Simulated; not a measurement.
**C2H6B2: single-point calculation**

System: C2H6B2.
Method: RKS PBE-D4/def2-TZVPP.

The geometry comes from this level: PBE0-D4/def2-TZVP.

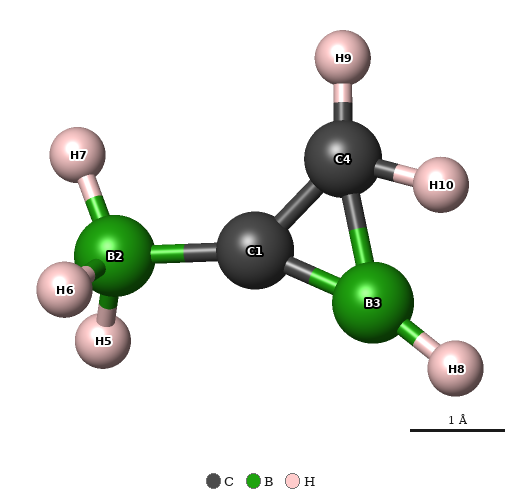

*The input geometry (ball-and-stick view, seen at a tilt; atoms are numbered from 1 in the order of the input).*

Results in brief:

- outcome: converged
- total energy: −3516.6709 eV
- mean-field energy: −3516.5173 eV
- dispersion energy: −0.1536 eV
- SCF solution under orbital rotations: stable
- hardware: 2 threads of Arm Neoverse V1, 95 GiB of memory available, shared host
- wall time: 2.7 s (CPU time 5 s)
- peak memory: 0.2 GiB

Input file:
```yaml
crystal:
  periodic: [false, false, false]
  atoms:
    - {symbol: C, position_ang: [-0.111951, -0.090375, -0.057602]}
    - {symbol: B, position_ang: [-1.189249, 0.918122, -0.570268]}
    - {symbol: B, position_ang: [0.389164, -1.394538, 0.323506]}
    - {symbol: C, position_ang: [1.185296, -0.019741, 0.394086]}
    - {symbol: H, position_ang: [-1.729907, 0.428815, -1.543502]}
    - {symbol: H, position_ang: [-2.009442, 0.889354, 0.341340]}
    - {symbol: H, position_ang: [-0.724301, 2.025007, -0.738069]}
    - {symbol: H, position_ang: [0.531418, -2.541819, 0.556232]}
    - {symbol: H, position_ang: [1.898353, 0.791299, 0.501649]}
    - {symbol: H, position_ang: [1.716161, -0.967384, 0.772282]}
basis:
  gaussian: {orbitals: def2-TZVPP}
hamiltonian: {xc: pbe, dispersion: d4}
```

Launched with:
```bash
dft run in.yaml --threads 2 --pin off --events-out ev --progress --plain --max-ram 4352MiB
```

What the program printed:
```
Functional definition: PBE
  name "PBE"
  cite "Perdew, Burke & Ernzerhof, Phys. Rev. Lett. 77, 3865 (1996) doi:10.1103/PhysRevLett.77.3865"
  parent pbe
  parameter kappa = 0.804
  parameter beta = 0.06672455060314922
  exchange = pbe_x(kappa = kappa, mu = beta*pi^2/3)
  correlation = pbe_c(beta = beta)
1052 factors; their error is unknown
mean field evaluation 1: about -3504.9440 eV, gradient 6.3e1 eV
mean field evaluation 2: about -3447.7228 eV, gradient 1.4e2 eV
mean field evaluation 4: about -3515.6864 eV, gradient 1.8e1 eV
mean field evaluation 8: about -3516.5331 eV, gradient 1.8e-1 eV
mean field evaluation 16: about -3516.5173 eV, gradient 2.0e-4 eV
mean field -3516.51727983 eV, -129.2296264528 hartree, gradient 4.1e-5 eV, S^2 0.000000; 0 other end points of the search recorded, 0 dependent functions left out
reference -3516.51732770 eV, -129.2296282118 hartree; 14, 14 occupied and 194, 194 virtual orbitals, 1052 factors
Total energy: -3516.67091023 eV, -129.2352722659 hartree
```
